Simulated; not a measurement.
# A series of single points on MgSe

System: MgSe (P1, 4 atoms in the cell).
Method: DFT LDA, scalar-relativistic, plane waves, PAW, no spin polarisation.

The 5 runs differ only in the geometry, by a strain of the cell at fixed fractional positions. Against run 3, the strain is εxx = η, εxy = 0.04 η, εxz = 0.04 η, εyy = η, εyz = 0.04 η and εzz = η. The structure derives from a Materials Project entry.

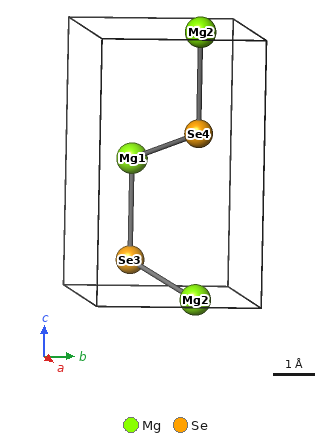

Figure 1. The structure of run 3 (ball-and-stick view of the cell of the calculation, set on other vectors, seen slightly off an axis; atoms are numbered from 1 in the order of the input).

**Input of run 3**
```yaml
crystal:
  lattice:
    - [4.1708855017, -0.1459809925, -0.1459809926]
    - [-2.2118659989, 3.685083297, -0.0534327517]
    - [-0.2351112891, -0.2351112891, 6.7174654029]
  atoms:
    - { symbol: Mg, position: [0.6666666667, 0.3333333333, 0.4978803711] }
    - { symbol: Mg, position: [0.3333333333, 0.6666666667, 0.9978803711] }
    - { symbol: Se, position: [0.6666666667, 0.3333333333, 0.8771196289] }
    - { symbol: Se, position: [0.3333333333, 0.6666666667, 0.3771196289] }
basis:
  ecutwfc: 520.0
kpoints:
  mp_grid: { grid: [6, 6, 4] }
hamiltonian:
  xc: lda
scf:
  occupations: { method: gaussian, width: 0.05 }
output:
  forces: true
  stress: true
  eigenvalues: true
```

Command:
```bash
dft run input.yaml --threads 1 --pin off --max-ram 2048MiB --backend cpu --events-out ev --progress --plain --runs-dir out
```

Run 2 differs from it as follows:
```diff
-    - [4.1708855017, -0.1459809925, -0.1459809926]
-    - [-2.2118659989, 3.685083297, -0.0534327517]
-    - [-0.2351112891, -0.2351112891, 6.7174654029]
+    - [4.0666133641, -0.1459809925, -0.1459809926]
+    - [-2.1597299301, 3.594780977, -0.0534327517]
+    - [-0.2351112891, -0.2351112891, 6.5495287678]
```

**Results, with one run withheld**

| run | strain parameter η (%) | free energy per atom, from the lowest run given (meV) | pressure (GPa) | gap on the mesh (eV) |
| --- | --- | --- | --- | --- |
| 1 | −5.0127 | 120.99 | 11.37 | 2.96 |
| 2 | −2.5064 | ? | ? | ? |
| 3 | 0.0000 | 0.00 | 0.39 | 2.30 |
| 4 | 2.5064 | 15.21 | −2.93 | 2.01 |
| 5 | 5.0127 | 67.20 | −5.28 | 1.75 |

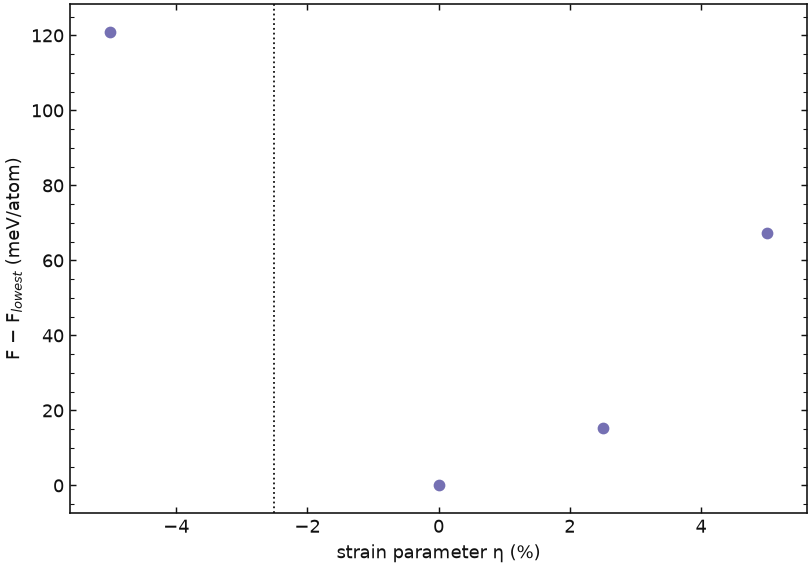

Figure 2. Free energy per atom of the runs given; the dotted line marks run 2.

Estimate the energy of run 2 from the others.

A quadratic polynomial in the coordinate, fitted to the 4 runs given, misses them by at most 2.99 meV per atom. With x = η − 0.6266, it reads F = 0.41239 − 0.61659 x + 3.6705 x² (meV per atom). At run 2 it gives 38.37 meV per atom, and the run itself gives 31.29. The fit has its minimum at η = 0.7106 %. So low a polynomial doesn't follow these energies more closely. The gap on the mesh goes, without turning, from 2.96 eV in run 1 to 1.75 eV in run 5; run 2 has 2.61 eV. These are gaps of this functional on this mesh, which can miss the band edges; they aren't the measured gap.

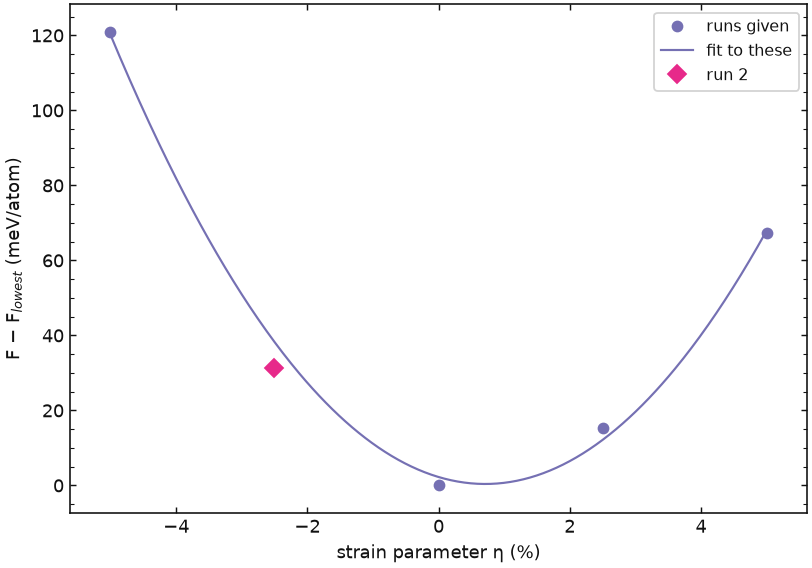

Figure 3. The fit and the withheld run.

**Output, shortened to warnings, some set-up lines, iterations and results (run 2)**
```
Basis set: ecut = 520 eV, 2521 PW (Γ)
Symmetry: 1 space group operations
k-points: 76 of 144 (time reversal used)
Initial density: superposition of atomic densities (neutral atoms: chi_scale 0, normalization atom), corrected by the library's trained network
[...]
SCF iter   1: F=—  HF=-14574.453165 eV  |F-HF|=—  |Δ(HF+E_count)|=         —  Δρ=5.82e-3  dr2=1.15e-2  ethr=1.77e-3  ⟨swp⟩=6.5  Hψ=10893  notcnv=0
SCF iter   2: F=—  HF=-14574.444714 eV  |F-HF|=—  |Δ(HF+E_count)|=   8.45e-3  Δρ=2.58e-3  dr2=3.01e-3  ethr=2.21e-5  ⟨swp⟩=2.0  Hψ=5339  notcnv=0  defer=112
SCF iter   3: F=—  HF=-14574.443919 eV  |F-HF|=—  |Δ(HF+E_count)|=   7.95e-4  Δρ=7.05e-4  dr2=3.68e-4  ethr=5.79e-6  ⟨swp⟩=2.0  Hψ=3673  notcnv=0  defer=45
SCF iter   4: F=—  HF=-14574.443889 eV  |F-HF|=—  |Δ(HF+E_count)|=   2.98e-5  Δρ=6.89e-5  dr2=4.05e-6  ethr=7.07e-7  ⟨swp⟩=2.0  Hψ=2747  notcnv=0  defer=45
SCF iter   5: F=—  HF=-14574.443888 eV  |F-HF|=—  |Δ(HF+E_count)|=   3.44e-7  Δρ=3.76e-5  dr2=9.20e-7  ethr=7.79e-9  ⟨swp⟩=2.0  Hψ=4129  notcnv=0  defer=45
SCF iter   6: F=-14574.443889 eV  HF=-14574.443889 eV  |F-HF|=3.35e-8  |Δ(HF+E_count)|=   6.72e-7  Δρ=6.86e-6  dr2=5.97e-8  ethr=1.92e-10  ⟨swp⟩=5.1  Hψ=10395  notcnv=0
SCF 1 converged in 6 iterations: F = -14574.443889 eV  dr2 = 5.97e-8
SCF converged after 6 iterations
Free energy (F): -14574.443889 eV
Harris-Foulkes:  -14574.443889 eV  (|F-HF|=3.35e-8)
Internal energy: -14574.443889 eV  (E = F + TS)
E sigma→0 (E₀):  -14574.443889 eV
Fermi energy:    6.701583 eV
--- Per-component energies (eV) ---
  E_band       = -1499.453378
  E_kinetic    = 398.395785
  E_local      = -8547.248549  (includes V_loc(G=0)·N_el)
  E_nonlocal   = -988.117676
  E_hartree    = 3770.027575
  E_xc         = -268.941072
  E_vxc        = -277.271785  (∫ρ·V_xc dr)
  E_paw        = -4193.945264  (= ΣΔE_a)
  E_vpaw       = 374.729481  (= ΣTr[D̂ρ^β])
  E_aug_tail   = -0.000445  (compensation charges beyond the density's cutoff)
  E_ewald      = -4749.349924
  E_core_change = 4.735683  (= ΣΔE_core)
  E_smearing   = -0.000000  (= −TS)
  E_closure    = -0.000000  (closes the sum)
  Σ components = -14574.443889   (vs F -14574.443889, Δ=0.00e0)
--- Forces (eV/Å), atoms counted from 1 ---
  atom   1  Mg    -0.15417202     0.37687937     0.01051279
  atom   2  Mg     1.05728833     0.49000213     0.09620834
  atom   3  Se    -1.14454887    -0.48868191    -0.11685828
  atom   4  Se     0.24147852    -0.37815626     0.01010218
  max |Σ_I F_I| component: 4.60e-5 eV/Å
--- Stress (GPa, compression-positive) ---
        5.406273       3.179204       1.813574
        3.179203       5.022174       1.760747
        1.813574       1.760747       4.623910
  P = ⅓ Tr σ = 5.0175 GPa (50.175 kbar)
```

Time and hardware: 5 timed runs behind this (LDA single point; inputs of 4 atoms) took 18 to 22 s of wall time each (median 21 s), on one thread of Intel Xeon Platinum 8259CL (Skylake/Cascade Lake). The hosts were shared, and the program was a development build.
